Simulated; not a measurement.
# Ca(111): what the surface adds to the bands

A slab of Ca (space group Fm3̄m) with (111) faces, 6 atomic planes thick (a = 3.952 Å in the plane). Dots are coloured by the share of each state in the outer layers of the two faces and the vacuum beyond; lines join the levels by number. Calculated with the PBEsol functional (a plane-wave cutoff of 420 eV and 12 × 12 × 1 k-points). Zero is the Fermi level.

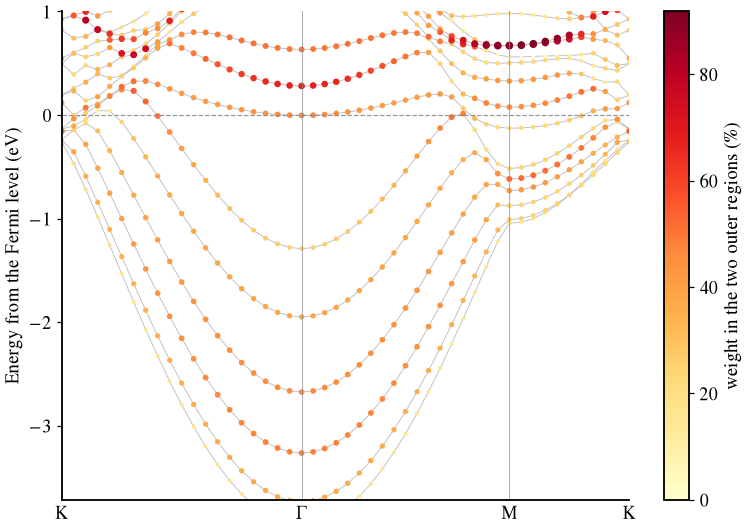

Some levels have almost nothing in the middle of the slab. At the labelled points these stand out:

| point | energy (eV) | weight in the two outer regions (%) | weight in the middle region (%) |
| --- | --- | --- | --- |
| M | 0.67 | 92 | 0 |
| M | 0.67 | 87 | 0 |
| Γ | 0.28 | 68 | 6 |

A surface state looks like this in a slab calculation. For comparison, half of all levels shown have more than 38 % of their weight in the outer regions and more than 13 % in the middle one. In a film of 6 planes other surface states can reach the middle too and so miss this list.

Spin–orbit coupling is left out.

Cost of the run (SCF, states at listed k-points, fields at the nuclei and DOS, PBEsol, Ca, 6 atoms, k-mesh 12×12×1, cutoff 420 eV): 18 s of wall time on 4 threads of Arm Neoverse V1, shared host.
